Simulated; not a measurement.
## C_O (−1) in a 54-atom cell of MgO (Fm-3m)

Aim: the structure, spin and electronic states of C_O in MgO (Fm-3m) with charge −1. The model is a cell of 54 host atoms with 1 O taken out and 1 C put in.

Main program and level: unnamed code; plane-wave PAW DFT, r2SCAN; relaxation and single points of a defect supercell at fixed charge in a uniform background.

### 1. The starting structure

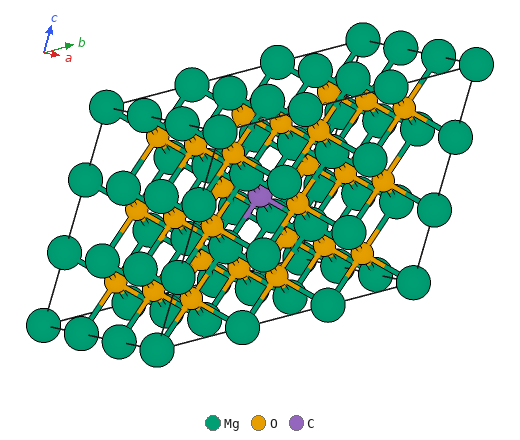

Start, viewed slightly off an axis; magnesium teal, oxygen orange, carbon purple. Bonds to atoms that aren't drawn are left out. Some periodic images of atoms are drawn too.

The cell holds 54 atoms: 27 Mg, 26 O and 1 C. Its edges and angles: a = 8.925 Å, b = 8.925 Å, c = 8.925 Å, α = 60.0°, β = 60.0°, γ = 60.0°. It derives from MgO (space group Fm-3m). Nearest the centre at fractional (0.500, 0.500, 0.500): C28 at 0.00 Å, Mg51 at 2.10 Å, Mg47 at 2.10 Å, Mg35 at 2.10 Å, Mg45 at 2.10 Å, Mg29 at 2.10 Å, Mg33 at 2.10 Å, O30 at 2.98 Å. The cell carries charge −1.

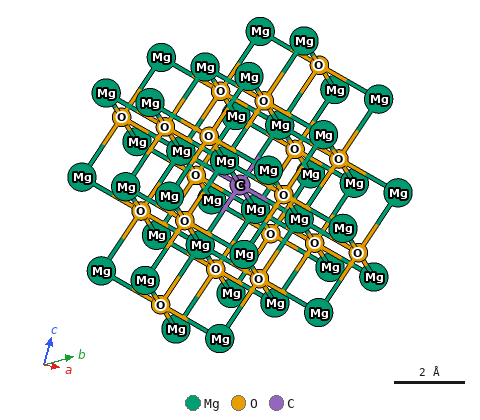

The atoms within 5 Å of the centre.

Structure file:

```xyz
54
Lattice="0.0000 6.3112 6.3112 6.3112 0.0000 6.3112 6.3112 6.3112 0.0000" Properties=species:S:1:pos:R:3 pbc="T T T"
Mg    0.0000    0.0000    0.0000
O     2.1037    2.1037    2.1037
Mg    2.1037    2.1037    0.0000
O     4.2075    4.2075    2.1037
Mg    4.2075    4.2075    0.0000
O     6.3112    6.3112    2.1037
Mg    2.1037    0.0000    2.1037
O     4.2075    2.1037    4.2075
Mg    4.2075    2.1037    2.1037
O     6.3112    4.2075    4.2075
Mg    6.3112    4.2075    2.1037
O     8.4150    6.3112    4.2075
Mg    4.2075    0.0000    4.2075
O     6.3112    2.1037    6.3112
Mg    6.3112    2.1037    4.2075
O     8.4150    4.2075    6.3112
Mg    8.4150    4.2075    4.2075
O    10.5187    6.3112    6.3112
Mg    0.0000    2.1037    2.1037
O     2.1037    4.2075    4.2075
Mg    2.1037    4.2075    2.1037
O     4.2075    6.3112    4.2075
Mg    4.2075    6.3112    2.1037
O     6.3112    8.4150    4.2075
Mg    2.1037    2.1037    4.2075
O     4.2075    4.2075    6.3112
Mg    4.2075    4.2075    4.2075
C     6.3112    6.3112    6.3112
Mg    6.3112    6.3112    4.2075
O     8.4150    8.4150    6.3112
Mg    4.2075    2.1037    6.3112
O     6.3112    4.2075    8.4150
Mg    6.3112    4.2075    6.3112
O     8.4150    6.3112    8.4150
Mg    8.4150    6.3112    6.3112
O    10.5187    8.4150    8.4150
Mg    0.0000    4.2075    4.2075
O     2.1037    6.3112    6.3112
Mg    2.1037    6.3112    4.2075
O     4.2075    8.4150    6.3112
Mg    4.2075    8.4150    4.2075
O     6.3112   10.5187    6.3112
Mg    2.1037    4.2075    6.3112
O     4.2075    6.3112    8.4150
Mg    4.2075    6.3112    6.3112
O     6.3112    8.4150    8.4150
Mg    6.3112    8.4150    6.3112
O     8.4150   10.5187    8.4150
Mg    4.2075    4.2075    8.4150
O     6.3112    6.3112   10.5187
Mg    6.3112    6.3112    8.4150
O     8.4150    8.4150   10.5187
Mg    8.4150    8.4150    8.4150
O    10.5187   10.5187   10.5187
```

Screening for the image-charge correction: ε∞ = 3.24, ε0 = 10.37, from a response run on this crystal (DFPT, PBEsol) at that run's own cell.

The cell's shortest repeat is 8.9 Å.

Spin is on, and the cell's moment is fixed at 1 μB.

### 2. Geometry, r2SCAN

Random displacements of about 0.05 Å break the site symmetry at the start, so that the relaxation can reach a distorted minimum if there is one. Forces are taken at one point at (¼, ¼, ¼). The cell holds 1 electron more than the neutral one, with a uniform background that keeps it neutral on the whole. The electron count is odd, so at least one spin is unpaired; this run locks the moment at 1 μB.

qm1_M1.relax/input.yaml

```yaml
crystal:
  lattice:
    - [0.0, 2.10374764, 2.10374764]
    - [2.10374764, 0.0, 2.10374764]
    - [2.10374764, 2.10374764, 0.0]
  atoms:
    - { symbol: Mg, position: [0.0, 0.0, 0.0] }
    - { symbol: O, position: [0.5, 0.5, 0.5] }
  supercell: [3, 3, 3]
  defects: [{ substitution: { at: 27, symbol: C } }]
total_charge: -1
basis:
  ecutwfc: 500
  xc_grid: 2
hamiltonian:
  xc: r2scan
  pseudopotentials: { kind: paw, paw: { folder: soft_1 } }
kpoints:
  mp_grid: { grid: [1, 1, 1], shift: [0.25, 0.25, 0.25] }
magnetization:
  spin_polarized: true
  initial_magnetization: 1
  spin_locking: { lock_magnetization: hard }
scf:
  occupations: { method: fixed }
  max_iter: 80
output:
  forces: true
  charged_corrections: { epsilon: 3.24, static_epsilon: 10.37 }
relax:
  f_tol: 0.02
  max_steps: 80
  random_displacement: { amplitude: 0.05, seed: 6730 }
checkpoint:
  write: "../qm1_M1.relax.run"
  compress: false
  write_wavefunctions: true
  write_every: 100000
```

The run is started by

```bash
$ dft run input.yaml --threads 4 --pin off --max-ram 15073MiB --backend cpu --events-out ev --progress --plain --runs-dir out
```

Numbers of over 12 decimals in the logs are rounded to 6 here.

The program printed:

```text
[... repeated set-up lines and file paths are left out, and long positions are rounded to six places ...]
Warning: This run holds its total moment fixed (magnetization.spin_locking.lock_magnetization: hard) and mixes its density by anderson or broyden (scf.mixing.algorithm, typed or taken by auto). [...]
Engine: dft, aarch64-unknown-linux-gnu
Pseudopotentials: kind: paw
Pseudopotential: Mg, paw, valence charge 10, recommended cutoff 500 eV (meta_gga), soft_1/Mg.paw
Pseudopotential: O, paw, valence charge 6, recommended cutoff 500 eV (meta_gga), soft_1/O.paw
Pseudopotential: C, paw, valence charge 4, recommended cutoff 500 eV (meta_gga), soft_1/C.paw
Functional definition: r2SCAN
  parameter k0 = 0.174
  parameter k1 = 0.065
  parameter a1 = 4.9479
  exchange = r2scan_x(k0 = k0, k1 = k1, a1 = a1)
  correlation = r2scan_c
Crystal: 54 atoms, lattice volume = 502.776 Å³
Basis set: ecut = 500 eV, 12675 PW (Γ), exchange–correlation on 144×144×144 points (8 copies of the dense FFT grid, shifted against one another)
Bands: 270, of which v1, the nominal top of the filled ones, is band 216 counted from 1 (215 counted from 0)
Symmetry: 1 space group operations
k-points: 1
Non-local potential: Mg, projectors of the file, l = 0: 3, l = 1: 2, l = 2: 1
Non-local potential: O, projectors of the file, l = 0: 2, l = 1: 2, l = 2: 1
Non-local potential: C, projectors of the file, l = 0: 2, l = 1: 2, l = 2: 1
PAW form: soft (Blöchl's): semilocal exchange-correlation on the pseudo side does not see the compensation charge
PAW frozen core: Mg, regenerated for the run's functional (the file was generated under x = pbe(κ = 0.804, μ = 0.219515), c = pbe(β = 0.066725))
PAW frozen core: O, regenerated for the run's functional (the file was generated under x = pbe(κ = 0.804, μ = 0.219515), c = pbe(β = 0.066725))
PAW frozen core: C, regenerated for the run's functional (the file was generated under x = pbe(κ = 0.804, μ = 0.219515), c = pbe(β = 0.066725))
PAW one-centre angular grid: Mg, 302 points (default); XC on 224 Gauss nodes
PAW one-centre angular grid: O, 302 points (default); XC on 160 Gauss nodes
PAW one-centre angular grid: C, 302 points (default); XC on 219 of its mesh's 2255 points in the sphere
Initial density: superposition of atomic densities (chi_scale 0.1, normalization cell, long waves kept (reshape's long-wave potential 0.31 eV rms))
Starting moments: Σ|m| = 1 μB on 54 of 54 sites
Initial wavefunctions: pseudopotential atomic-orbital guess
Functional: x = r2scan, c = r2scan; τ floored in thin density (d = 2e-4 eV/Å³)
SCF iter   1: F=—  HF=-67115.236467 eV  |F-HF|=—  |Δ(HF+E_count)|=         —  Δρ=4.71e-2 (↑4.34e-2 ↓4.71e-2)  dr2=5.60e1  dr2_τ=7.68e-1  dr2_m=1.06e-1  M=1.000 μB ∫|m|=1.042 μB  β_m=1.20  ethr=3.10e-3  ⟨swp⟩=6.0  Hψ=1558  notcnv=0  defer=104
preconditioner: auto → Resta (q_TF=auto, 2.659 Å⁻¹)  ε∞=3.1  [insulator: Δε(μ)=0.056 eV  Ē_g=16.920 eV  n_scr=168 (ndim 8)  ℏωp=24.3 eV  f_vac=0.000  ε∞_Penn≈3.1]
spin=Collinear: Resta preconditioning applied to the charge; magnetization (m = ρ↑ − ρ↓) channel mixes plain (no charge-response kernel on spin).
SCF iter   2: F=—  HF=-67113.632618 eV  |F-HF|=—  |Δ(HF+E_count)|=    1.60e0  Δρ=2.91e-2 (↑2.91e-2 ↓2.81e-2)  dr2=1.48e1  dr2_τ=1.86e-1  dr2_m=3.23e-1  M=1.000 μB ∫|m|=1.248 μB  β_m=1.20  ethr=3.10e-3  ⟨swp⟩=3.0  Hψ=752  notcnv=0  defer=101  κ⁻¹=1.0e0(r=1)
SCF iter   3: F=—  HF=-67115.519650 eV  |F-HF|=—  |Δ(HF+E_count)|=    1.89e0  Δρ=1.68e-2 (↑1.62e-2 ↓1.68e-2)  dr2=4.03e0  dr2_τ=5.42e-2  dr2_m=1.02e-1  M=1.000 μB ∫|m|=1.298 μB  β_m=1.20  ethr=3.10e-3  ⟨swp⟩=2.5  Hψ=744  notcnv=0  defer=105  κ⁻¹=1.4e-1(r=2)
SCF iter   4: F=—  HF=-67116.846697 eV  |F-HF|=—  |Δ(HF+E_count)|=    1.33e0  Δρ=9.25e-3 (↑9.25e-3 ↓8.54e-3)  dr2=1.16e0  dr2_τ=1.95e-2  dr2_m=7.83e-3  M=1.000 μB ∫|m|=1.218 μB  β_m=1.20  ethr=9.34e-4  ⟨swp⟩=2.0  Hψ=743  notcnv=0  defer=105  κ⁻¹=2.6e-2(r=3)
SCF iter   5: F=—  HF=-67117.455075 eV  |F-HF|=—  |Δ(HF+E_count)|=   6.08e-1  Δρ=3.76e-3 (↑3.53e-3 ↓3.76e-3)  dr2=1.57e-1  dr2_τ=2.86e-3  dr2_m=2.58e-3  M=1.000 μB ∫|m|=1.170 μB  β_m=1.20  ethr=2.69e-4  ⟨swp⟩=2.5  Hψ=808  notcnv=0  defer=105  κ⁻¹=4.5e-3(r=4)
SCF iter   6: F=—  HF=-67117.506419 eV  |F-HF|=—  |Δ(HF+E_count)|=   5.13e-2  Δρ=1.97e-3 (↑1.74e-3 ↓1.97e-3)  dr2=3.43e-2  dr2_τ=6.37e-4  dr2_m=1.30e-3  M=1.000 μB ∫|m|=1.157 μB  β_m=1.20  ethr=3.64e-5  ⟨swp⟩=2.5  Hψ=617  notcnv=0  defer=105  κ⁻¹=9.3e-4(r=5)
SCF iter   7: F=—  HF=-67117.518319 eV  |F-HF|=—  |Δ(HF+E_count)|=   1.19e-2  Δρ=8.19e-4 (↑7.24e-4 ↓8.19e-4)  dr2=7.49e-3  dr2_τ=7.76e-5  dr2_m=1.56e-4  M=1.000 μB ∫|m|=1.161 μB  β_m=1.20  ethr=7.97e-6  ⟨swp⟩=3.0  Hψ=767  notcnv=0  defer=105  κ⁻¹=1.2e-4(r=6)
SCF iter   8: F=—  HF=-67117.522869 eV  |F-HF|=—  |Δ(HF+E_count)|=   4.55e-3  Δρ=5.82e-4 (↑3.95e-4 ↓5.82e-4)  dr2=3.36e-3  dr2_τ=2.20e-5  dr2_m=8.15e-5  M=1.000 μB ∫|m|=1.161 μB  β_m=1.20  ethr=1.74e-6  ⟨swp⟩=2.0  Hψ=725  notcnv=0  defer=105  κ⁻¹=3.2e-5(r=7)
SCF iter   9: F=—  HF=-67117.524511 eV  |F-HF|=—  |Δ(HF+E_count)|=   1.64e-3  Δρ=4.44e-4 (↑2.92e-4 ↓4.44e-4)  dr2=2.17e-3  dr2_τ=5.30e-6  dr2_m=3.56e-5  M=1.000 μB ∫|m|=1.158 μB  β_m=1.20  ethr=7.79e-7  ⟨swp⟩=2.0  Hψ=616  notcnv=0  defer=105  κ⁻¹=5.5e-6(r=8)
SCF iter  10: F=—  HF=-67117.524961 eV  |F-HF|=—  |Δ(HF+E_count)|=   4.50e-4  Δρ=3.58e-4 (↑2.33e-4 ↓3.58e-4)  dr2=1.51e-3  dr2_τ=1.75e-6  dr2_m=2.28e-5  M=1.000 μB ∫|m|=1.158 μB  β_m=1.20  ethr=5.03e-7  ⟨swp⟩=3.0  Hψ=618  notcnv=0  defer=105  κ⁻¹=5.8e-6(r=8)
SCF iter  11: F=—  HF=-67117.525049 eV  |F-HF|=—  |Δ(HF+E_count)|=   8.86e-5  Δρ=2.46e-4 (↑1.76e-4 ↓2.46e-4)  dr2=7.57e-4  dr2_τ=2.34e-6  dr2_m=1.00e-5  M=1.000 μB ∫|m|=1.158 μB  β_m=1.20  ethr=3.49e-7  ⟨swp⟩=3.0  Hψ=787  notcnv=0  defer=105  κ⁻¹=1.7e-5(r=8)
SCF iter  12: F=—  HF=-67117.525039 eV  |F-HF|=—  |Δ(HF+E_count)|=   1.04e-5  Δρ=1.33e-4 (↑1.13e-4 ↓1.33e-4)  dr2=1.86e-4  dr2_τ=2.43e-6  dr2_m=3.12e-6  M=1.000 μB ∫|m|=1.159 μB  β_m=1.20  ethr=1.76e-7  ⟨swp⟩=3.0  Hψ=1004  notcnv=0  defer=105  κ⁻¹=2.1e-5(r=8)
SCF iter  13: F=—  HF=-67117.525087 eV  |F-HF|=—  |Δ(HF+E_count)|=   4.86e-5  Δρ=6.45e-5 (↑6.45e-5 ↓5.38e-5)  dr2=4.82e-5  dr2_τ=5.96e-7  dr2_m=1.91e-6  M=1.000 μB ∫|m|=1.158 μB  β_m=1.20  ethr=4.32e-8  ⟨swp⟩=2.0  Hψ=873  notcnv=0  defer=105  κ⁻¹=1.3e-4(r=8)
SCF iter  14: F=—  HF=-67117.525101 eV  |F-HF|=—  |Δ(HF+E_count)|=   1.39e-5  Δρ=3.78e-5 (↑2.72e-5 ↓3.78e-5)  dr2=1.52e-5  dr2_τ=9.66e-8  dr2_m=4.03e-7  M=1.000 μB ∫|m|=1.158 μB  β_m=1.20  ethr=1.12e-8  ⟨swp⟩=2.0  Hψ=838  notcnv=0  defer=105  κ⁻¹=3.5e-4(r=8)
[...]
SCF iter   5: F=—  HF=-67118.734643 eV  |F-HF|=—  |Δ(HF+E_count)|=   1.65e-4  Δρ=3.45e-5 (↑2.93e-5 ↓3.45e-5)  dr2=1.53e-5  dr2_τ=2.01e-7  dr2_m=1.13e-6  M=1.000 μB ∫|m|=1.176 μB  β_m=1.20  ethr=1.15e-7  ⟨swp⟩=3.0  Hψ=1005  notcnv=0  defer=104  κ⁻¹=2.9e-5(r=4)
SCF iter   6: F=—  HF=-67118.735214 eV  |F-HF|=—  |Δ(HF+E_count)|=   5.71e-4  Δρ=2.87e-5 (↑2.11e-5 ↓2.87e-5)  dr2=5.97e-6  dr2_τ=5.35e-8  dr2_m=3.30e-7  M=1.000 μB ∫|m|=1.176 μB  β_m=1.20  ethr=3.54e-9  ⟨swp⟩=2.0  Hψ=837  notcnv=0  defer=92  κ⁻¹=2.7e-5(r=5)
SCF iter   7: F=—  HF=-67118.735222 eV  |F-HF|=—  |Δ(HF+E_count)|=   7.91e-6  Δρ=1.69e-5 (↑1.19e-5 ↓1.69e-5)  dr2=2.01e-6  dr2_τ=1.89e-8  dr2_m=7.63e-8  M=1.000 μB ∫|m|=1.176 μB  β_m=1.20  ethr=1.38e-9  ⟨swp⟩=3.0  Hψ=925  notcnv=0  defer=92  κ⁻¹=1.2e-5(r=6)
SCF iter   8: F=—  HF=-67118.735224 eV  |F-HF|=—  |Δ(HF+E_count)|=   2.17e-6  Δρ=7.28e-6 (↑5.09e-6 ↓7.28e-6)  dr2=3.58e-7  dr2_τ=5.39e-9  dr2_m=2.09e-8  M=1.000 μB ∫|m|=1.176 μB  β_m=1.20  ethr=4.67e-10  ⟨swp⟩=3.0  Hψ=917  notcnv=0  defer=92  κ⁻¹=8.0e-6(r=7)
SCF iter   9: F=—  HF=-67118.735225 eV  |F-HF|=—  |Δ(HF+E_count)|=   5.48e-7  Δρ=3.04e-6 (↑2.06e-6 ↓3.04e-6)  dr2=5.98e-8  dr2_τ=5.32e-10  dr2_m=4.10e-9  M=1.000 μB ∫|m|=1.176 μB  β_m=1.20  ethr=2.32e-11  ⟨swp⟩=2.0  Hψ=1863  notcnv=0  κ⁻¹=7.9e-6(r=8)
SCF iter  10: F=—  HF=-67118.735225 eV  |F-HF|=—  |Δ(HF+E_count)|=   7.03e-8  Δρ=2.11e-6 (↑1.32e-6 ↓2.11e-6)  dr2=3.00e-8  dr2_τ=2.37e-10  dr2_m=1.63e-9  M=1.000 μB ∫|m|=1.176 μB  β_m=1.20  ethr=1.39e-11  ⟨swp⟩=4.0  Hψ=1528  notcnv=0  κ⁻¹=1.0e-5(r=8)
SCF iter  11: F=-67118.735225 eV  HF=-67118.735225 eV  |F-HF|=2.04e-10  |Δ(HF+E_count)|=   4.00e-8  Δρ=7.81e-7 (↑5.74e-7 ↓7.81e-7)  dr2=5.92e-9  dr2_τ=2.89e-11  dr2_m=2.47e-10  M=1.000 μB ∫|m|=1.176 μB  ethr=6.97e-12  ⟨swp⟩=4.0  Hψ=1459  notcnv=0
SCF 8 converged in 11 iterations: F = -67118.735225 eV  dr2 = 5.92e-9
relax step   8: F+E_penalty+E_count = -67118.73522499 eV  Δ(F+E_penalty+E_count) = -2.716e-4 eV  max|allowed force component| = 7.053e-3 eV/Å  Δτ_max = 0.0056 Å  (11 SCF iters, accepted)
NSCF: frozen V_eff on 1 k-points
the band table was solved once a step of the walk had ended and its energy, with any forces and stress, was formed, with the checks that follow a solve (2216 applications of the Hamiltonian). They found nothing against the state; [...]
iter 1 solved again at ethr=1.37e-12 eV; its pass at ethr=3.10e-3 eV (dr2=5.92e-9 eV) is discarded
SCF iter   1: F=—  HF=-67118.735225 eV  |F-HF|=—  |Δ(HF+E_count)|=         —  Δρ=7.81e-7 (↑5.74e-7 ↓7.81e-7)  dr2=5.92e-9  dr2_τ=2.89e-11  dr2_m=2.46e-10  M=1.000 μB ∫|m|=1.176 μB  β_m=1.20  ethr=1.37e-12  ⟨swp⟩=2.0  Hψ=1655  notcnv=0
SCF iter   2: F=-67118.735225 eV  HF=-67118.735225 eV  |F-HF|=1.60e-10  |Δ(HF+E_count)|=   1.14e-9  Δρ=6.97e-7 (↑4.66e-7 ↓6.97e-7)  dr2=4.37e-9  dr2_τ=1.46e-11  dr2_m=1.20e-10  M=1.000 μB ∫|m|=1.176 μB  ethr=1.37e-12  ⟨swp⟩=2.5  Hψ=958  notcnv=0
SCF 9 converged in 2 iterations: F = -67118.735225 eV  dr2 = 4.37e-9
NSCF: frozen V_eff on 1 k-points
the band table was solved once a step of the walk had ended and its energy, with any forces and stress, was formed, with the checks that follow a solve (1554 applications of the Hamiltonian). They found nothing against the state; [...]
SCF converged after 2 iterations
Stability not checked: this state was not tested for a lower state beside it, because the mixer in use, unlike msr1, does not test its closes by its own steps (another_mixer; see scf.mixing.algorithm and scf.lower_state_search)
Magnetization: 1.0000 μB (216.0000 up, 215.0000 down)
Absolute magnetization: 1.1684 μB (∫|ρ↑−ρ↓|, with the PAW one-centre terms)
Spin contamination: 0.0067 ħ² per cell (⟨S²⟩ above its minimum at these occupations)
Per-site moments (μB) at R_I (Å): [(-1.1843509977892887e-5, 0.865542), (-0.000366867, 0.865623), (-3.072474285507019e-5, 0.845236), [... 51 left out ...]
Free energy (F): -67118.735225 eV
Harris-Foulkes:  -67118.735225 eV  (|F-HF|=1.60e-10)
Internal energy: -67118.735225 eV  (E = F + TS)
E sigma→0 (E₀):  -67118.735225 eV
Fermi energy:    10.537895 (↑ 10.291483, ↓ 10.537895) eV
--- Per-component energies (eV) ---
  E_band       = -8413.410223
  E_kinetic    = 6541.039226
  E_local      = -45640.360926  (includes V_loc(G=0)·N_el)
  E_nonlocal   = 6635.305102
  E_hartree    = 15182.950798
  E_xc         = -2651.115685
  E_vxc        = -3814.428701  (∫ρ·V_xc dr)
  E_paw        = -12604.355086  (= ΣΔE_a)
  E_vpaw       = -2742.791175  (= ΣTr[D̂ρ^β])
  E_aug_tail   = 0.007401  (compensation charges beyond the density's cutoff)
  E_vtau       = 241.917355  (kinetic-family band-sum trace: ∫τ·v_τ [+ j·A + Jᵃ·Aᵃ] dr)
  E_ewald      = -34580.643196
  E_core_change = -1.562861  (= ΣΔE_core)
  E_smearing   = -0.000000  (= −TS)
  E_closure    = 0.000000  (closes the sum)
  E_deformation_potential = -18.385207  (in the stress; not in F)
  Σ components = -67118.735225   (vs F -67118.735225, Δ=0.00e0)
--- Forces (eV/Å), atoms counted from 1 ---
  atom   1  Mg     0.00185059    -0.00021677     0.00055230
  atom   2  O      0.00083614    -0.00027502    -0.00080391
  [... 9 atoms left out ...]
  atom  12  O      0.00098749    -0.00458868     0.00045812
  [... 15 atoms left out ...]
  atom  28  C     -0.00143509    -0.00085224    -0.00119194
  atom  29  Mg     0.00470164     0.00212624    -0.00070878
  atom  30  O      0.00089228    -0.00120308     0.00163081
  [... 1 atom left out ...]
  atom  32  O      0.00228724    -0.00065355     0.00112743
  atom  33  Mg    -0.00283666    -0.00106276     0.00424788
  [... 1 atom left out ...]
  atom  35  Mg     0.00805233     0.00314041    -0.00151440
  [... 9 atoms left out ...]
  atom  45  Mg    -0.00591165    -0.00401786     0.00352200
  [... 1 atom left out ...]
  atom  47  Mg     0.00432249    -0.00280209    -0.00168151
  [... 3 atoms left out ...]
  atom  51  Mg    -0.00339538    -0.00255849     0.00155847
  [... 3 atoms left out ...]
  max |Σ_I F_I| component: 5.41e-2 eV/Å
--- Charged-cell corrections in eV (Makov–Payne, q = -1.000 e, ε = 10.370) ---
  F (periodic)     = -67118.735225  (uncorrected; the corrections below are reported, never added to it)
  E_corr1          = +0.252188  (monopole, q²α_M/2εL)
  F Makov-Payne    = -67118.483037  (F + E_corr1; no measured alignment; for a localised charge, not one spread in a band: unchecked)
  no potential alignment in this run, which stands beside a crystal: run the host's input off dft write-host-input, and read the two finished runs by dft place-levels (neither reads a slab, a wire or a sheet, whose cell leaves a vacuum)
--- Band table (eV) ---
  k-point 0 ↑: bands = ["-67.4504", "-67.3728", "-67.3727", "-67.3710", [... 262 left out ...] "21.2890", "21.3312", "21.3893", "21.4572"]
  k-point 0 ↓: bands = ["-67.4504", "-67.3729", "-67.3727", "-67.3711", [... 262 left out ...] "21.3030", "21.3476", "21.4073", "21.4623"]
--- Relaxed structure (8 steps of the walk, 6 accepted, 0 SCFs on fresh bases) ---
  F+E_penalty+E_count = -67118.73522499 eV   max|allowed force component| = 7.053e-3 eV/Å
  atoms:
    - { symbol: Mg, position: [-0.001127, 0.001572, 0.000482] }
    - { symbol: O, position: [0.166028, 0.168761, 0.165832] }
    [... 9 atoms left out ...]
    - { symbol: O, position: [0.162065, 0.501542, 0.836980] }
    [... 15 atoms left out ...]
    - { symbol: C, position: [0.498899, 0.501546, 0.500521] }
    - { symbol: Mg, position: [0.332180, 0.334855, 0.662068] }
    - { symbol: O, position: [0.499216, 0.501849, 0.838141] }
    [... 1 atom left out ...]
    - { symbol: O, position: [0.498851, 0.838410, 0.164040] }
    - { symbol: Mg, position: [0.327980, 0.667475, 0.338386] }
    [... 1 atom left out ...]
    - { symbol: Mg, position: [0.333046, 0.672370, 0.662611] }
    [... 9 atoms left out ...]
    - { symbol: Mg, position: [0.664708, 0.330746, 0.338391] }
    [... 1 atom left out ...]
    - { symbol: Mg, position: [0.669788, 0.335630, 0.662675] }
    [... 3 atoms left out ...]
    - { symbol: Mg, position: [0.665547, 0.668292, 0.338946] }
    [... 3 atoms left out ...]
```

Elapsed: 4.8 min, on 4 threads of Arm Neoverse V1, shared host; peak memory 2.4 GiB.

(Continued in part 2 of 2.)

[Logs are printed without paths, hosts, clocks, repeated set-up lines and the standing remarks that a program may print on its own settings, such as how far it seeks lower states.]

[Hosts, paths, dates, database ids (printed as entryN), source tags and the programs' standing remarks are cut or masked in the printed files.]

[A defect's name tells the site on which it was built; relaxed atoms can leave that site.]

[For some hosts the program warned that the k-mesh of the response run may be too coarse for force constants and the static dielectric constant; such warnings are not shown here.]
